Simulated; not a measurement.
## C3H6Si: molecular dynamics (part 1 of 2)

C3H6Si, SMILES [SiH3]C1C=C1, computed with RKS PBE-d3bjatm/def2-SVP.

The geometry comes from this level: PBE0-D4/def2-TZVP. Figures and captions count atoms from 1; the log counts them from 0 in places.

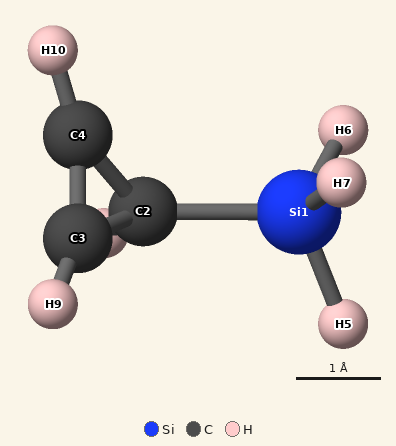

**Figure 1.** The input geometry (ball-and-stick view, seen at a tilt; atoms are numbered from 1 in the order of the input).

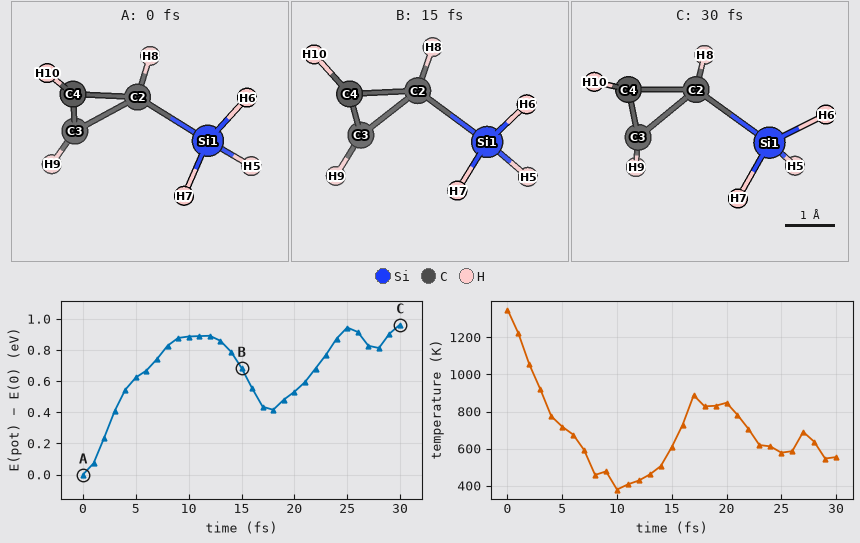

**Figure 2.** Frames of the molecular dynamics (ball-and-stick, seen at a tilt) above the curves, on which the letters mark them. The trajectory kept here has 31 frames over 30 fs. The temperature starts at 1350 K, ranges from 379 to 1350 K and averages 690 K over the second half. The potential energy ends 0.964 eV above its first value. After an unweighted best fit of the last frame on the first, the root-mean-square displacement is 0.30 Å, and H9 has moved furthest (0.49 Å).

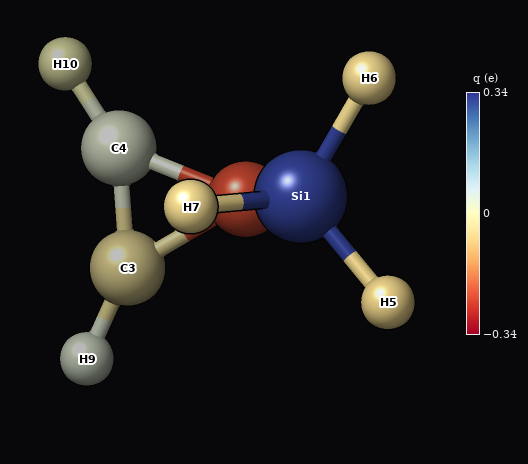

**Figure 3.** Mulliken charges, as the colour of each atom (ball-and-stick view, seen at a tilt; atoms are numbered from 1 in the order of the input). By element: Si +0.32, C −0.23 to +0.03 and H −0.06 to +0.06 e.

The input and output of the run follow.

**The input**
```yaml
crystal:
  periodic: [false, false, false]
  atoms:
    - {symbol: Si, position_ang: [-1.146050, 0.586020, -0.665489]}
    - {symbol: C, position_ang: [-0.022183, -0.605349, 0.235718]}
    - {symbol: C, position_ang: [1.480638, -0.586110, 0.046317]}
    - {symbol: C, position_ang: [1.068981, -0.124656, 1.170040]}
    - {symbol: H, position_ang: [-1.607616, 0.018420, -1.964140]}
    - {symbol: H, position_ang: [-2.360038, 0.900932, 0.139997]}
    - {symbol: H, position_ang: [-0.405574, 1.850211, -0.930092]}
    - {symbol: H, position_ang: [-0.473707, -1.575439, 0.468638]}
    - {symbol: H, position_ang: [2.280979, -0.825504, -0.632009]}
    - {symbol: H, position_ang: [1.267670, 0.310373, 2.134018]}
basis:
  gaussian: {orbitals: def2-SVP}
hamiltonian: {xc: {name: PBE}, dispersion: d3bjatm}
md: {timestep: 1 fs, n_steps: 30, ensemble: nvt_langevin, temperature: 1500, initial_velocities: maxwell_boltzmann, friction: 0.01, seed: 161}
```

Launch command:
```bash
dft run in.yaml --threads 2 --pin off --events-out ev --progress --plain --max-ram 4352MiB
```

**What the program printed**
```
Functional definition: PBE
  name "PBE"
  cite "Perdew, Burke & Ernzerhof, Phys. Rev. Lett. 77, 3865 (1996) doi:10.1103/PhysRevLett.77.3865"
  parent pbe
  parameter kappa = 0.804
  parameter beta = 0.06672455060314922
  exchange = pbe_x(kappa = kappa, mu = beta*pi^2/3)
  correlation = pbe_c(beta = beta)
1018 factors; their error is unknown
mean field evaluation 1: about -11062.8310 eV, gradient 5.1e1 eV
mean field evaluation 2: about -11052.6776 eV, gradient 8.0e1 eV
mean field evaluation 4: about -11070.0958 eV, gradient 4.2e0 eV
mean field evaluation 8: about -11070.1379 eV, gradient 3.1e-2 eV
mean field evaluation 16: about -11070.0646 eV, gradient 1.8e-4 eV
mean field -11070.06455705 eV, -406.8173689122 hartree, gradient 9.6e-6 eV, S^2 0.000000; 0 other end points of the search recorded, 0 dependent functions left out
the calculation of the forces begins
reference -11070.06459164 eV, -406.8173701834 hartree; 19, 19 occupied and 71, 71 virtual orbitals, 1018 factors
md step     0: t =     0.00 fs  T =  1350.0 K  F+E_penalty+E_count = -11070.26237465 eV  E_kin = 1.745010 eV  (27 SCF iters)
these checks for a lower state are left out or cut short: starts, cluster_reference, orbital_swaps, neighbouring_geometries, increment
1018 factors; their error is unknown
mean field -11069.99261898 eV, -406.8147252369 hartree, gradient 2.4e-5 eV, S^2 0.000000; 0 other end points of the search recorded, 0 dependent functions left out
the calculation of the forces begins
reference -11069.99265374 eV, -406.8147265143 hartree; 19, 19 occupied and 71, 71 virtual orbitals, 1018 factors
md step     1: t =     1.00 fs  T =  1221.1 K  F+E_penalty+E_count = -11070.19011623 eV  E_kin = 1.578363 eV  (30 SCF iters, 3 dispersion substeps)
[... from here on the SCF iterations and repeated set-up lines of each step are left out, up to the last step ...]
md step     2: t =     2.00 fs  T =  1053.5 K  F+E_penalty+E_count = -11070.02664992 eV  E_kin = 1.361736 eV  (31 SCF iters, 3 dispersion substeps)
md step     3: t =     3.00 fs  T =   920.0 K  F+E_penalty+E_count = -11069.85395697 eV  E_kin = 1.189193 eV  (31 SCF iters, 3 dispersion substeps)
md step     4: t =     4.00 fs  T =   774.6 K  F+E_penalty+E_count = -11069.71754991 eV  E_kin = 1.001243 eV  (31 SCF iters, 3 dispersion substeps)
md step     5: t =     5.00 fs  T =   718.4 K  F+E_penalty+E_count = -11069.63882112 eV  E_kin = 0.928588 eV  (32 SCF iters, 3 dispersion substeps)
md step     6: t =     6.00 fs  T =   675.4 K  F+E_penalty+E_count = -11069.59423351 eV  E_kin = 0.873036 eV  (32 SCF iters, 3 dispersion substeps)
md step     7: t =     7.00 fs  T =   592.2 K  F+E_penalty+E_count = -11069.52049686 eV  E_kin = 0.765439 eV  (31 SCF iters, 3 dispersion substeps)
md step     8: t =     8.00 fs  T =   458.0 K  F+E_penalty+E_count = -11069.43484651 eV  E_kin = 0.591992 eV  (32 SCF iters, 3 dispersion substeps)
md step     9: t =     9.00 fs  T =   477.4 K  F+E_penalty+E_count = -11069.38487208 eV  E_kin = 0.617085 eV  (32 SCF iters, 3 dispersion substeps)
md step    10: t =    10.00 fs  T =   379.1 K  F+E_penalty+E_count = -11069.37547144 eV  E_kin = 0.490014 eV  (32 SCF iters, 3 dispersion substeps)
md step    11: t =    11.00 fs  T =   407.3 K  F+E_penalty+E_count = -11069.37286324 eV  E_kin = 0.526497 eV  (32 SCF iters, 3 dispersion substeps)
md step    12: t =    12.00 fs  T =   428.0 K  F+E_penalty+E_count = -11069.37076991 eV  E_kin = 0.553290 eV  (31 SCF iters, 3 dispersion substeps)
md step    13: t =    13.00 fs  T =   460.8 K  F+E_penalty+E_count = -11069.40294552 eV  E_kin = 0.595630 eV  (30 SCF iters, 3 dispersion substeps)
md step    14: t =    14.00 fs  T =   506.1 K  F+E_penalty+E_count = -11069.47271241 eV  E_kin = 0.654135 eV  (32 SCF iters, 3 dispersion substeps)
md step    15: t =    15.00 fs  T =   608.1 K  F+E_penalty+E_count = -11069.57706638 eV  E_kin = 0.786023 eV  (31 SCF iters, 3 dispersion substeps)
md step    16: t =    16.00 fs  T =   729.5 K  F+E_penalty+E_count = -11069.70737040 eV  E_kin = 0.943008 eV  (31 SCF iters, 3 dispersion substeps)
md step    17: t =    17.00 fs  T =   887.5 K  F+E_penalty+E_count = -11069.82648985 eV  E_kin = 1.147188 eV  (50 SCF iters, 3 dispersion substeps)
md step    18: t =    18.00 fs  T =   827.7 K  F+E_penalty+E_count = -11069.84631568 eV  E_kin = 1.069900 eV  (32 SCF iters, 3 dispersion substeps)
md step    19: t =    19.00 fs  T =   831.0 K  F+E_penalty+E_count = -11069.78126365 eV  E_kin = 1.074137 eV  (31 SCF iters, 3 dispersion substeps)
md step    20: t =    20.00 fs  T =   847.0 K  F+E_penalty+E_count = -11069.73079767 eV  E_kin = 1.094801 eV  (30 SCF iters, 3 dispersion substeps)
md step    21: t =    21.00 fs  T =   781.7 K  F+E_penalty+E_count = -11069.66857829 eV  E_kin = 1.010456 eV  (30 SCF iters, 3 dispersion substeps)
md step    22: t =    22.00 fs  T =   706.3 K  F+E_penalty+E_count = -11069.58114033 eV  E_kin = 0.912987 eV  (31 SCF iters, 3 dispersion substeps)
md step    23: t =    23.00 fs  T =   619.2 K  F+E_penalty+E_count = -11069.49253394 eV  E_kin = 0.800331 eV  (31 SCF iters, 3 dispersion substeps)
md step    24: t =    24.00 fs  T =   612.1 K  F+E_penalty+E_count = -11069.38879183 eV  E_kin = 0.791221 eV  (31 SCF iters, 3 dispersion substeps)
md step    25: t =    25.00 fs  T =   578.0 K  F+E_penalty+E_count = -11069.31774466 eV  E_kin = 0.747184 eV  (31 SCF iters, 3 dispersion substeps)
md step    26: t =    26.00 fs  T =   586.2 K  F+E_penalty+E_count = -11069.34641418 eV  E_kin = 0.757753 eV  (32 SCF iters, 3 dispersion substeps)
md step    27: t =    27.00 fs  T =   690.1 K  F+E_penalty+E_count = -11069.43482724 eV  E_kin = 0.891967 eV  (31 SCF iters, 3 dispersion substeps)
md step    28: t =    28.00 fs  T =   637.4 K  F+E_penalty+E_count = -11069.44949004 eV  E_kin = 0.823914 eV  (31 SCF iters, 3 dispersion substeps)
md step    29: t =    29.00 fs  T =   546.4 K  F+E_penalty+E_count = -11069.35725707 eV  E_kin = 0.706298 eV  (31 SCF iters, 3 dispersion substeps)
these checks for a lower state are left out or cut short: starts, cluster_reference, orbital_swaps, neighbouring_geometries, increment
1018 factors; their error is unknown
mean field -11069.09988824 eV, -406.7819179875 hartree, gradient 1.8e-5 eV, S^2 0.000000; 0 other end points of the search recorded, 0 dependent functions left out
the calculation of the forces begins
reference -11069.09992283 eV, -406.7819192585 hartree; 19, 19 occupied and 71, 71 virtual orbitals, 1018 factors
1018 factors; their error is unknown
mean field evaluation 256: about -11069.1720 eV, gradient 2.0e-4 eV
mean field -11069.09988824 eV, -406.7819179875 hartree, gradient 1.6e-5 eV, S^2 0.000000; 1 other end points of the search recorded, 0 dependent functions left out
the calculation of the forces begins
reference -11069.09992283 eV, -406.7819192585 hartree; 19, 19 occupied and 71, 71 virtual orbitals, 1018 factors
md step    30: t =    30.00 fs  T =   554.2 K  F+E_penalty+E_count = -11069.29843867 eV  E_kin = 0.716361 eV  (51 SCF iters, 3 dispersion substeps)
Total energy: -11069.29847325 eV, -406.7892158521 hartree
Atom 0 at    -1.159760     0.706615    -0.713304 Å, force     1.249253    -0.589049     1.492082 eV/Å
Atom 1 at    -0.076077    -0.442882     0.503382 Å, force     0.754336     1.275654    -0.849997 eV/Å
Atom 2 at     1.418169    -0.468533    -0.054163 Å, force    -2.492697     0.630077     4.148481 eV/Å
Atom 3 at     1.195775    -0.000134     1.220071 Å, force    -0.959461    -2.743357    -6.630680 eV/Å
Atom 4 at    -1.401959    -0.221974    -1.784782 Å, force    -0.270122    -0.771815    -1.183448 eV/Å
Atom 5 at    -2.505116     1.217521    -0.354727 Å, force    -0.252876     0.336595     0.332901 eV/Å
Atom 6 at    -0.191556     1.753914    -1.206545 Å, force    -0.193695     0.107999     0.110090 eV/Å
Atom 7 at    -0.433653    -1.452474     0.751136 Å, force    -0.539864    -0.094399     0.287781 eV/Å
Atom 8 at     1.737482    -1.033995    -0.898006 Å, force     1.049826    -0.096775    -0.843546 eV/Å
Atom 9 at     1.755524     0.529881     1.871535 Å, force     1.655300     1.945069     3.136337 eV/Å
Dipole moment:     0.148630    -0.076051     0.034756 e Å
```

**Trajectory as extended XYZ (Å, eV, eV/Å), 20 of the 31 frames kept, from step=0 to step=30**
```
10
Properties=species:S:1:pos:R:3:forces:R:3 step=0 time_fs=0.0 energy=-11070.26238 temperature=1350.0
Si   -1.1461    0.5860   -0.6655   -0.0999   0.0211  -0.0441
C    -0.0222   -0.6053    0.2357    0.0007   0.1706  -0.0707
C     1.4806   -0.5861    0.0463    0.3431  -0.3869  -0.9128
C     1.0690   -0.1247    1.1700   -0.3311   0.3678   0.9243
H    -1.6076    0.0184   -1.9641   -0.1059  -0.1106  -0.2856
H    -2.3600    0.9009    0.1400   -0.2685   0.0778   0.1653
H    -0.4056    1.8502   -0.9301    0.1566   0.2772  -0.0603
H    -0.4737   -1.5754    0.4686   -0.2986  -0.5373   0.1120
H     2.2810   -0.8255   -0.6320    0.4935  -0.1549  -0.4374
H     1.2677    0.3104    2.1340    0.1103   0.2752   0.6091
10
Properties=species:S:1:pos:R:3:forces:R:3 step=2 time_fs=2.0 energy=-11070.02665 temperature=1053.5
Si   -1.1311    0.5819   -0.6760   -1.4271  -0.1376  -0.2233
C    -0.0329   -0.5922    0.2739   -0.6502  -0.4886  -0.1481
C     1.4433   -0.5893    0.0348    1.6068  -0.5989  -1.8958
C     1.0910   -0.1158    1.1511   -0.6229   1.6725   4.8043
H    -1.6526    0.0441   -2.0432    0.2916   0.1319   0.7036
H    -2.3636    0.9318    0.1835    0.3240  -0.0976  -0.3630
H    -0.4065    1.8396   -0.9539    0.3292   0.3935  -0.0712
H    -0.4681   -1.5536    0.6150   -0.3036  -0.1670  -0.3318
H     2.2986   -0.7540   -0.5882    0.4995  -0.4676  -0.8039
H     1.2601    0.2196    2.2364   -0.0473  -0.2407  -1.6710
10
Properties=species:S:1:pos:R:3:forces:R:3 step=3 time_fs=3.0 energy=-11069.85396 temperature=920.0
Si   -1.1248    0.5801   -0.6800   -1.8322  -0.0054  -0.1932
C    -0.0379   -0.5853    0.2928   -0.9051  -0.8478  -0.1041
C     1.4277   -0.5895    0.0271    2.4712  -0.6170  -2.2836
C     1.1012   -0.1088    1.1464   -0.6972   1.6859   5.4522
H    -1.6685    0.0638   -2.0696    0.4032   0.1302   0.9528
H    -2.3649    0.9505    0.1994    0.5231  -0.1690  -0.5503
H    -0.4039    1.8394   -0.9701    0.3509   0.3412  -0.0409
H    -0.4657   -1.5466    0.6796   -0.2543   0.1077  -0.5779
H     2.3209   -0.7245   -0.5780   -0.0490  -0.5073  -0.5743
H     1.2594    0.1632    2.2665   -0.0106  -0.1185  -2.0806
10
Properties=species:S:1:pos:R:3:forces:R:3 step=5 time_fs=5.0 energy=-11069.63882 temperature=718.4
Si   -1.1141    0.5792   -0.6877   -1.9023   0.6916   0.0195
C    -0.0477   -0.5776    0.3299   -0.8485  -0.8604  -0.1405
C     1.4046   -0.5881    0.0085    3.4063  -0.0276  -1.4818
C     1.1209   -0.0903    1.1534   -0.6646   0.7430   3.8319
H    -1.6740    0.1001   -2.0977    0.4703   0.0623   1.1246
H    -2.3544    0.9979    0.2241    0.7282  -0.2792  -0.8156
H    -0.3615    1.8598   -0.9880    0.0859  -0.2162   0.0924
H    -0.4534   -1.5239    0.7835   -0.3434   0.1399  -0.8256
H     2.3605   -0.6749   -0.5784   -1.1188  -0.5841  -0.1151
H     1.2541    0.0619    2.2802    0.1869   0.3308  -1.6896
10
Properties=species:S:1:pos:R:3:forces:R:3 step=6 time_fs=6.0 energy=-11069.59423 temperature=675.4
Si   -1.1097    0.5803   -0.6921   -1.6544   1.0746   0.2531
C    -0.0541   -0.5765    0.3473   -0.5689  -0.5845  -0.2544
C     1.3952   -0.5886   -0.0029    3.2878   0.5455  -0.2414
C     1.1283   -0.0795    1.1643   -0.6386  -0.0822   1.3757
H    -1.6621    0.1173   -2.0958    0.4123  -0.0117   1.0126
H    -2.3396    1.0194    0.2305    0.7110  -0.2978  -0.8762
H    -0.3324    1.8765   -0.9901   -0.0997  -0.5471   0.1573
H    -0.4474   -1.5113    0.8188   -0.4509  -0.0386  -0.8100
H     2.3674   -0.6564   -0.5822   -1.3471  -0.6339  -0.0511
H     1.2534    0.0240    2.2584    0.3485   0.5757  -0.5656
```

The run behind this (10 atoms in its input) took 44 s of wall time on 2 threads of Arm Neoverse V1. The host was shared with other jobs. The program was a development build.
